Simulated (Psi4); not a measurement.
# CH6Si (methylsilane): CAM-B3LYP/def2-TZVP

Aim: the energy change on altering one bond length of CH6Si (methylsilane) at CAM-B3LYP/def2-TZVP, from 2 runs. 

The results are computed with Psi4 1.11.

2 further runs of the same task are left out: 2 set aside as unsound or not needed.

**What was measured.**

NIST CCCBDB quotes, for the gas: dipole moment 0.74 D.

The results are compared with them further down.

**1. The molecule**

CH6Si has 8 atoms, charge 0, and is taken as a singlet. As SMILES, `C[SiH3]`. The coordinates come from a PBE0-D4/def2-TZVP relaxation.

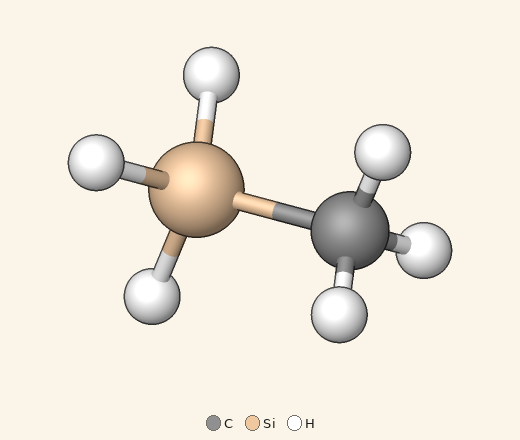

Viewed from a chosen angle; carbon grey, silicon light orange, hydrogen white.

**2. Energy and forces at CAM-B3LYP/def2-TZVP**

Input file input.json:

```json
{
  "schema_name": "qcschema_input",
  "schema_version": 1,
  "molecule": {
    "schema_name": "qcschema_molecule",
    "schema_version": 2,
    "symbols": ["C", "Si", "H", "H", "H", "H", "H", "H"],
    "geometry": [-0.34298529, 0.45304294, -1.77690947, 0.30692932, -0.40544074, 1.59020453, -2.34414857, 0.21261309, -2.22152424, 0.74732999, -0.7396766, -3.06097838, 0.16365028, 2.42021004, -2.14268486, -1.18100324, 1.22117882, 3.3361036, 3.03406868, -0.07560794, 2.19183664, -0.38382227, -3.0863196, 2.08395218],
    "molecular_charge": 0,
    "molecular_multiplicity": 1,
    "fix_symmetry": "c1",
    "fix_com": true,
    "fix_orientation": true
  },
  "driver": "gradient",
  "model": {
    "method": "cam-b3lyp",
    "basis": "def2-TZVP"
  },
  "keywords": {
    "puream": true,
    "e_convergence": 1e-09,
    "d_convergence": 1e-08,
    "scf_type": "pk",
    "dft_radial_points": 99,
    "dft_spherical_points": 590
  }
}
```

Started as:

```sh
$ psi4 --qcschema input.json -n 1 --memory 2200MB
```

stdout, shortened:

```text
[...]
  Running in c1 symmetry.
[...]
  Nuclear repulsion =   62.848656056025746
[...]
  Multiplicity = 1
[...]
  Nalpha       = 13
  Nbeta        = 13
[...]
    Number of basis functions: 104
[...]
   @RKS iter   1:  -331.01720794909346   -3.91523e-01   6.29488e-03 ADIIS/DIIS
[...]
   @RKS iter  10:  -331.20872178259020   -1.76215e-12   2.66769e-09 DIIS
[...]
    Orbital Energies [Eh]
    ---------------------
    Doubly Occupied:
       1A    -66.172026     2A    -10.231213     3A     -5.337100
       4A     -3.695253     5A     -3.695253     6A     -3.694670
       7A     -0.784971     8A     -0.595199     9A     -0.481746
      10A     -0.481744    11A     -0.396592    12A     -0.396592
      13A     -0.390655
[...]
  @RKS Final Energy:  -331.20872178259020
   => Energetics <=
    Nuclear Repulsion Energy =             62.8486560560257459
    One-Electron Energy =                -580.7978992447735891
    Two-Electron Energy =                 208.0073137761057183
    DFT Exchange-Correlation Energy =     -21.2667923699480959
    Empirical Dispersion Energy =           0.0000000000000000
    VV10 Nonlocal Energy =                  0.0000000000000000
    Total Energy =                       -331.2087217825902030
[...]
 Multipole Moments:
 ------------------------------------------------------------------------------------
     Multipole            Electronic (a.u.)      Nuclear  (a.u.)        Total (a.u.)
 ------------------------------------------------------------------------------------
 L = 1.  Multiply by 2.5417464519 to convert [e a0] to [Debye]
 Dipole X            :         -2.3319072            2.2751736           -0.0567336
 Dipole Y            :          3.0804517           -3.0055149            0.0749368
 Dipole Z            :        -12.0820140           11.7881115           -0.2939025
 Magnitude           :                                                    0.3085658
[...]
  -Total Gradient:
     Atom            X                  Y                   Z
    ------   -----------------  -----------------  -----------------
       1       -0.000079038310     0.000095313954    -0.000384381401
       2       -0.000334555207     0.000441680175    -0.001728846277
       3       -0.001275997179    -0.000219128021    -0.000053625655
       4        0.000768916497    -0.000852428740    -0.000610386292
       5        0.000383037879     0.001243760368    -0.000002302403
       6       -0.001348112451     0.001470716365     0.001656578953
       7        0.002505166688     0.000286754435     0.000610983329
       8       -0.000619487669    -0.002466881316     0.000511916571
[...]
```

The result, in JSON:

```text
{
 "driver": "gradient",
 "model": {
  "method": "cam-b3lyp",
  "basis": "def2-TZVP"
 },
 "success": true,
 "return_result": [-7.903831011920812e-05, 9.531395410540891e-05, -0.0003843814005098506, -0.00033455520685829465, 0.0004416801746502351, -0.0017288462769723262, -0.0012759971787714985, -0.00021912802103522117, -5.362565464094721e-05, 0.0007689164972946166, -0.000852428740280714, -0.0006103862917175851, 0.0003830378791352951, 0.001243760368409924, -2.3024031059193373e-06, -0.00134811245082498, 0.0014707163652892055, 0.0016565789526229724, 0.002505166687781918, 0.00028675443501889435, 0.0006109833285979638, -0.0006194876694526792, -0.002466881316348868, 0.0005119165707620325],
 "properties": {
  "calcinfo_nbasis": 104,
  "calcinfo_nmo": 104,
  "calcinfo_nalpha": 13,
  "calcinfo_nbeta": 13,
  "calcinfo_natom": 8,
  "nuclear_repulsion_energy": 62.848656056025746,
  "return_energy": -331.2087217825902,
  "return_gradient": [-7.903831011920812e-05, 9.531395410540891e-05, -0.0003843814005098506, -0.00033455520685829465, 0.0004416801746502351, -0.0017288462769723262, -0.0012759971787714985, -0.00021912802103522117, -5.362565464094721e-05, 0.0007689164972946166, -0.000852428740280714, -0.0006103862917175851, 0.0003830378791352951, 0.001243760368409924, -2.3024031059193373e-06, -0.00134811245082498, 0.0014707163652892055, 0.0016565789526229724, 0.002505166687781918, 0.00028675443501889435, 0.0006109833285979638, -0.0006194876694526792, -0.002466881316348868, 0.0005119165707620325],
  "scf_one_electron_energy": -580.7978992447736,
  "scf_two_electron_energy": 208.00731377610572,
  "scf_xc_energy": -21.266792369948096,
  "scf_dipole_moment": [-0.056733570347104134, 0.0749367675612409, -0.2939024574488833],
  "scf_total_energy": -331.2087217825902,
  "scf_total_gradient": [-7.903831011920812e-05, 9.531395410540891e-05, -0.0003843814005098506, -0.00033455520685829465, 0.0004416801746502351, -0.0017288462769723262, -0.0012759971787714985, -0.00021912802103522117, -5.362565464094721e-05, 0.0007689164972946166, -0.000852428740280714, -0.0006103862917175851, 0.0003830378791352951, 0.001243760368409924, -2.3024031059193373e-06, -0.00134811245082498, 0.0014707163652892055, 0.0016565789526229724, 0.002505166687781918, 0.00028675443501889435, 0.0006109833285979638, -0.0006194876694526792, -0.002466881316348868, 0.0005119165707620325],
  "scf_iterations": 10
 }
}
```

Run time: 71 s. Hardware: 1 thread of AMD EPYC 7R43 (Zen 3), shared host; peak memory 1.2 GiB.

**3. The distorted shape**

Input file ch6si.inp:

```
memory 2200 mb

molecule mol {
  C     -0.456629     0.603163    -2.365704
  Si     0.162420    -0.214550     0.841500
  H     -1.515599     0.475933    -2.600984
  H      0.120341    -0.027997    -3.045204
  H     -0.188529     1.644143    -2.559264
  H     -0.624960     0.646220     1.765390
  H      1.605560    -0.040010     1.159870
  H     -0.203110    -1.633210     1.102780
  symmetry c1
}

set globals {
  basis                def2-TZVP
  puream               true
  e_convergence        1e-09
  d_convergence        1e-08
  scf_type             pk
  dft_radial_points    99
  dft_spherical_points 590
}

e, wfn = gradient("cam-b3lyp", return_wfn=True)
```

Started as:

```sh
$ psi4 -n 1 ch6si.inp ch6si.out
```

ch6si.out, shortened:

```text
[...]
  Running in c1 symmetry.
[...]
  Nuclear repulsion =   47.463556440620991
[...]
  Multiplicity = 1
[...]
  Nalpha       = 13
  Nbeta        = 13
[...]
    Number of basis functions: 104
[...]
   @RKS iter   1:  -330.69978154056327   -6.06810e-01   7.42393e-03 DIIS/ADIIS
[...]
   @RKS iter  11:  -331.05342855712803   -3.14344e-11   2.30574e-09 DIIS
[...]
  @RKS Final Energy:  -331.05342855712803
   => Energetics <=
    Nuclear Repulsion Energy =             47.4635564406209909
    One-Electron Energy =                -549.5181186491968219
    Two-Electron Energy =                 192.1218684353006267
    DFT Exchange-Correlation Energy =     -21.1207347838528037
    Empirical Dispersion Energy =           0.0000000000000000
    VV10 Nonlocal Energy =                  0.0000000000000000
    Total Energy =                       -331.0534285571280293
[...]
 Multipole Moments:
 ------------------------------------------------------------------------------------
     Multipole            Electronic (a.u.)      Nuclear  (a.u.)        Total (a.u.)
 ------------------------------------------------------------------------------------
 L = 1.  Multiply by 2.5417464519 to convert [e a0] to [Debye]
 Dipole X            :          0.5727307           -0.5378603            0.0348704
 Dipole Y            :         -0.7565808            0.7105228           -0.0460580
 Dipole Z            :          2.9674286           -2.7867843            0.1806443
 Magnitude           :                                                    0.1896567
[...]
  -Total Gradient:
     Atom            X                  Y                   Z
    ------   -----------------  -----------------  -----------------
       1        0.000613335776    -0.000820286527     0.003207648917
       2        0.004235898325    -0.005595992728     0.021951397728
       3       -0.000818415847     0.004222908746    -0.015050344947
       4       -0.004182972598     0.005257003840    -0.014138446558
       5       -0.003548571040     0.001823753498    -0.015136892399
       6       -0.000004467765    -0.000244732467     0.006980647426
       7        0.003119616607    -0.001205209784     0.006133016585
       8        0.000585535658    -0.003437614507     0.006052892645
[...]
```

Wall time 67 s (1 thread of AMD EPYC 7R43 (Zen 3), shared host); peak memory 1.1 GiB.

**4. Summary of results**

At CAM-B3LYP/def2-TZVP:

| quantity | value |
| --- | --- |
| first shape: total energy | -331.20872 Eh |
| first shape: dipole moment | 0.78 D |
| first shape: HOMO energy | -10.63 eV |
| first shape: LUMO energy | 1.52 eV |
| first shape: HOMO–LUMO gap | 12.15 eV |
| first shape: largest force on an atom | 0.133 eV/Å |
| distorted shape: total energy | -331.05343 Eh |
| distorted shape: dipole moment | 0.48 D |
| distorted shape: HOMO energy | -7.52 eV |
| distorted shape: LUMO energy | -2.08 eV |
| distorted shape: HOMO–LUMO gap | 5.44 eV |
| distorted shape: largest force on an atom | 1.185 eV/Å |
| energy change with the C1–Si2 bond stretched from 1.871 to 3.367 Å | 4.226 eV |

In words: With the C1–Si2 bond stretched from 1.871 to 3.367 Å the energy rises by 4.23 eV (97 kcal/mol). The first shape isn't relaxed at this level, so the change isn't measured from a minimum. A restricted reference can't describe the breaking bond well at this length. Experiment gives 0.74 D for the dipole moment (NIST CCCBDB), so the computed value is 0.04 D (6 %) too high.
